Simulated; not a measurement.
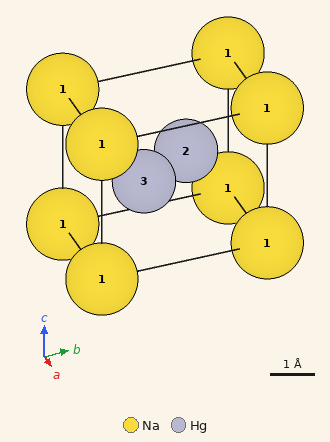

*The input geometry (spheres-only view of the cell of the calculation, seen slightly off an axis; atoms are numbered from 1 in the order of the input). An atom can appear more than once, as a periodic image.*

## Run report: NaHg$_{2}$, single-point calculation

- system: NaHg$_{2}$ (3 atoms in the cell)
- method: DFT r2SCAN, scalar-relativistic, plane waves, PAW, no spin polarisation

The structure derives from an entry of the Crystallography Open Database. It belongs to a series of runs on one base structure; here: the database's cell and atoms. Figures and captions count atoms from 1; the log counts them from 0 in places.

**The input**
```yaml
crystal:
  lattice:
    - [5.0289992398, 0.0, 0.0]
    - [-2.5144996199, 4.3552410973, 0.0]
    - [0.0, 0.0, 3.2304]
  atoms:
    - { symbol: Na, position: [0.0, 0.0, 0.0] }
    - { symbol: Hg, position: [0.3333333333, 0.6666666667, 0.5] }
    - { symbol: Hg, position: [0.6666666667, 0.3333333333, 0.5] }
basis:
  ecutwfc: 500
kpoints:
  mp_grid: { grid: [12, 12, 14] }
hamiltonian:
  xc: r2scan
scf:
  occupations: { method: gaussian, width: 0.1 }
output:
  forces: true
  stress: true
  eigenvalues: true
  populations: true
```

Hardware: 1 thread of Arm Neoverse V1, 24 GiB of memory available, shared host.

Run as:
```bash
dft run input.yaml --threads 1 --pin off --max-ram 2560MiB --backend cpu --events-out ev --progress --plain --runs-dir out
```

**The program's output**
```
Engine: dft, aarch64-unknown-linux-gnu
Pseudopotentials: kind: paw
Pseudopotential: Na, paw, valence charge 9, recommended cutoff 500 eV (meta_gga), Na.paw
Pseudopotential: Hg, paw, valence charge 20, recommended cutoff 500 eV (meta_gga), Hg.paw
Functional definition: r2SCAN
  parameter k0 = 0.174
  parameter k1 = 0.065
  parameter a1 = 4.9479
  exchange = r2scan_x(k0 = k0, k1 = k1, a1 = a1)
  correlation = r2scan_c
Crystal: 3 atoms, lattice volume = 70.754 Å³
Basis set: ecut = 500 eV, 1769 PW (Γ), exchange–correlation on 160×160×96 points (64 copies of the dense FFT grid, shifted against one another)
Bands: 30, of which v1, the nominal top of the filled ones, is band 25 counted from 1 (24 counted from 0)
Symmetry: 24 space group operations
Space group: P6/mmm (ITA 191), of the structure as read, at distance tolerance 4.1e-5 Å
k-points: 152 of 2016
Non-local potential: Na, projectors of the file, l = 0: 3, l = 1: 2, l = 2: 1
Non-local potential: Hg, projectors of the file, l = 0: 3, l = 1: 2, l = 2: 2, l = 3: 1
PAW form: soft (Blöchl's): semilocal exchange-correlation on the pseudo side does not see the compensation charge
PAW frozen core: Na, regenerated for the run's functional (the file was generated under x = pbe(κ = 0.804, μ = 0.2195149727645171), c = pbe(β = 0.06672455060314922))
PAW frozen core: Hg, regenerated for the run's functional (the file was generated under x = pbe(κ = 0.804, μ = 0.2195149727645171), c = pbe(β = 0.06672455060314922))
PAW one-centre angular grid: Na, 302 points (default); XC on 339 of its mesh's 2595 points in the sphere
PAW one-centre angular grid: Hg, 590 points (default); XC on 160 Gauss nodes
Initial density: superposition of atomic densities (neutral atoms: chi_scale 0, normalization atom), corrected by the library's trained network
Initial wavefunctions: pseudopotential atomic-orbital guess
Functional: x = r2scan, c = r2scan; τ floored in thin density (d = 2e-4 eV/Å³)
SCF iter   1: F=—  HF=-29145.059050 eV  |F-HF|=—  |Δ(HF+E_count)|=         —  Δρ=7.68e-3  dr2=3.61e-2  dr2_τ=7.67e-3  ethr=1.77e-3  ⟨swp⟩=5.9  Hψ=17554  notcnv=0
preconditioner: auto → Kerker (q_TF=auto, 2.566 Å⁻¹)  [metal: Δε(μ)=0.012 eV  Ē_g=11.919 eV  σ=0.100 eV  W_gap=0.07  n_scr=26 (ndim 8)  ℏωp=22.1 eV  f_vac=0.004  D(μ)=1.08/eV (n_scr^D=6)]
SCF iter   2: F=—  HF=-29145.062491 eV  |F-HF|=—  |Δ(HF+E_count)|=   3.44e-3  Δρ=3.64e-3  dr2=1.20e-2  dr2_τ=8.67e-4  ethr=7.36e-5  ⟨swp⟩=2.1  Hψ=8795  notcnv=0  defer=171
SCF iter   3: F=—  HF=-29145.060613 eV  |F-HF|=—  |Δ(HF+E_count)|=   1.88e-3  Δρ=1.20e-3  dr2=2.33e-3  dr2_τ=5.94e-5  ethr=2.44e-5  ⟨swp⟩=2.1  Hψ=6279  notcnv=0  defer=171
SCF iter   4: F=—  HF=-29145.060356 eV  |F-HF|=—  |Δ(HF+E_count)|=   2.58e-4  Δρ=4.43e-4  dr2=4.11e-4  dr2_τ=1.03e-5  ethr=4.75e-6  ⟨swp⟩=2.1  Hψ=4895  notcnv=0  defer=171
SCF iter   5: F=—  HF=-29145.060273 eV  |F-HF|=—  |Δ(HF+E_count)|=   8.24e-5  Δρ=1.89e-4  dr2=6.53e-5  dr2_τ=4.03e-7  ethr=8.39e-7  ⟨swp⟩=2.0  Hψ=6282  notcnv=0  defer=171
SCF iter   6: F=—  HF=-29145.060259 eV  |F-HF|=—  |Δ(HF+E_count)|=   1.41e-5  Δρ=6.99e-5  dr2=2.73e-6  dr2_τ=7.34e-8  ethr=1.33e-7  ⟨swp⟩=2.4  Hψ=6557  notcnv=0  defer=171
SCF iter   7: F=—  HF=-29145.060262 eV  |F-HF|=—  |Δ(HF+E_count)|=   2.62e-6  Δρ=2.69e-5  dr2=5.45e-7  dr2_τ=4.73e-8  ethr=5.58e-9  ⟨swp⟩=2.0  Hψ=6750  notcnv=0  defer=171
SCF iter   8: F=-29145.060262 eV  HF=-29145.060262 eV  |F-HF|=3.55e-9  |Δ(HF+E_count)|=   2.97e-7  Δρ=6.08e-6  dr2=2.42e-8  dr2_τ=3.98e-9  ethr=2.04e-10  ⟨swp⟩=7.4  Hψ=19304  notcnv=0
SCF 1 converged in 8 iterations: F = -29145.060262 eV  dr2 = 2.42e-8
  greatest PAW one-centre occupation: 1.001 electrons in one spin orbital (limit 2), on the Hg atom at site 2 (counted from 0), in its partial waves of l = 0
```

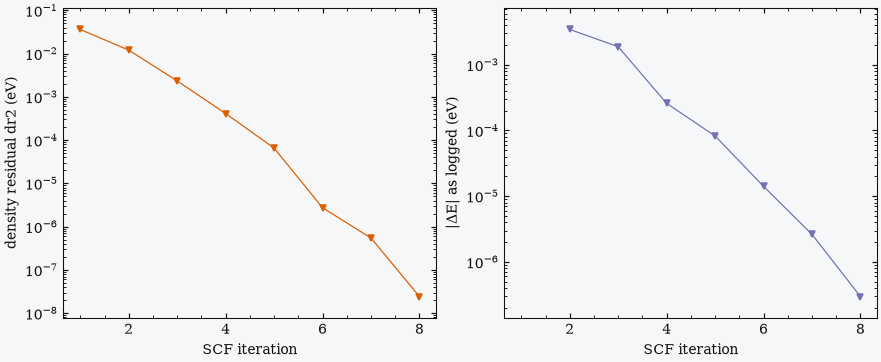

*Convergence of the self-consistent field: density residual dr2 and size of the energy change against the SCF iteration.*

The residual falls at every step.

```
SCF converged after 8 iterations
Free energy (F): -29145.060262 eV
Harris-Foulkes:  -29145.060262 eV  (|F-HF|=3.55e-9)
Internal energy: -29145.054749 eV  (E = F + TS)
E sigma→0 (E₀):  -29145.057506 eV
Entropy (-TS):   -0.005513 eV (-1.838 meV/atom)
Fermi energy:    11.299964 eV
--- Per-component energies (eV) ---
  E_band       = -1136.926642
  E_kinetic    = 1330.593815
  E_local      = -6894.388577  (includes V_loc(G=0)·N_el)
  E_nonlocal   = 261.304390
  E_hartree    = 2865.690982
  E_xc         = -454.656871
  E_vxc        = -637.758705  (∫ρ·V_xc dr)
  E_paw        = -20209.848438  (= ΣΔE_a)
  E_vpaw       = -973.785674  (= ΣTr[D̂ρ^β])
  E_aug_tail   = 0.000758  (compensation charges beyond the density's cutoff)
  E_vtau       = 45.735576  (kinetic-family band-sum trace: ∫τ·v_τ [+ j·A + Jᵃ·Aᵃ] dr)
  E_ewald      = -6043.426686
  E_core_change = -0.324123  (= ΣΔE_core)
  E_smearing   = -0.005513  (= −TS)
  E_closure    = -0.000000  (closes the sum)
  Σ components = -29145.060262   (vs F -29145.060262, Δ=0.00e0)
--- Forces (eV/Å), atoms counted from 1 ---
  atom   1  Na     0.00000000     0.00000000     0.00000000
  atom   2  Hg    -0.00000000    -0.00000000     0.00000000
  atom   3  Hg    -0.00000000     0.00000000     0.00000000
  max |Σ_I F_I| component: 7.40e-17 eV/Å
--- Stress (GPa, compression-positive) ---
        1.270439       0.000000       0.000000
        0.000000       1.270439       0.000000
        0.000000       0.000000       0.427555
  P = ⅓ Tr σ = 0.9895 GPa (9.895 kbar)
--- Band table (eV; the first three rows and the last of 152) ---
  k-point 0: bands = ["-106.3944", "-106.3905", "-54.2400", "-54.2400", "-54.1855", "-54.1855", "-54.1821", "-54.1728", "-43.9222", "-14.3324", "-14.3324", "-14.3312", "2.5538", "2.9429", "3.4433", "3.4433", "3.4695", "3.7292", "3.7292", "3.8447", "3.8447", "4.4386", "4.4386", "11.1578", "12.5363", "12.5363", "15.2186", "15.2186", "15.7571", "18.9893"]
  k-point 1: bands = ["-106.3944", "-106.3905", "-54.2400", "-54.2400", "-54.1855", "-54.1855", "-54.1830", "-54.1738", "-43.9220", "-14.3349", "-14.3320", "-14.3320", "2.5829", "3.0373", "3.4442", "3.4442", "3.5369", "3.7340", "3.7340", "3.8106", "3.8106", "4.4170", "4.4170", "11.2081", "12.6451", "12.6451", "15.2923", "15.2923", "15.8240", "18.0755"]
  k-point 2: bands = ["-106.3944", "-106.3905", "-54.2397", "-54.2397", "-54.1857", "-54.1853", "-54.1853", "-54.1764", "-43.9215", "-14.3452", "-14.3307", "-14.3307", "2.6471", "3.3384", "3.4443", "3.4443", "3.7206", "3.7206", "3.7292", "3.7480", "3.7480", "4.3566", "4.3566", "11.3655", "12.9586", "12.9586", "15.5098", "15.5098", "16.0168", "16.3951"]
  k-point 151: bands = ["-106.3921", "-106.3921", "-54.2434", "-54.2114", "-54.2114", "-54.1964", "-54.1964", "-54.1794", "-43.9182", "-14.4049", "-14.3240", "-14.3240", "2.8294", "2.9533", "3.2530", "3.2530", "3.4980", "3.4980", "4.1756", "4.6471", "4.6471", "4.8936", "8.7036", "8.7036", "11.3635", "11.7573", "11.7573", "16.2427", "19.3544", "19.3544"]
--- Löwdin populations: 3 sites ---
  site symbol       q [e]
     0     Na      8.9037
     1     Hg     19.6489
     2     Hg     19.6489
  spilling = 0.016297 (of n_electrons = 49.000000)
```

**Results in brief**

```tsv
quantity	value
outcome	converged
space group (tolerance 0.01 Å)	P6/mmm (191)
electrons treated	49
free energy	−29145.0603 eV
Fermi energy	11.300 eV
gap on the k-point mesh	none (metallic)
pressure	0.99 GPa
largest force (length of the vector)	under 0.001 eV/Å
wall time	45 s
peak memory	0.67 GiB
```

**Remarks**

Spin–orbit coupling is left out, which matters for Hg.
